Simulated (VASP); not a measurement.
# ScAl₃: electron bands, by element

ScAl₃ in the cubic space group Pm3̄m; a = 4.142 Å. Calculated in VASP with the r²SCAN functional (7 × 7 × 7 k-points). The size of the dots shows how much of each state lies on each element, as shares of the weight projected on atoms.

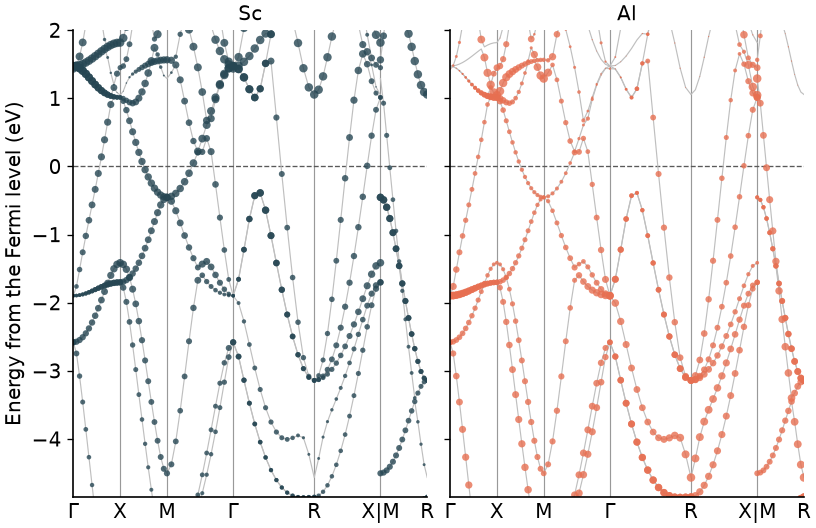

Within 0.3 eV of the Fermi level the states on these lines have 67 % of their weight on Sc and 33 % on Al.

The run (VASP, SCF and bands, r2SCAN, ScAl3, 4 atoms, k-mesh 7×7×7, cutoff 400 eV) took 29 s on 4 MPI ranks of Intel Xeon 6975P-C (Granite Rapids), shared host.
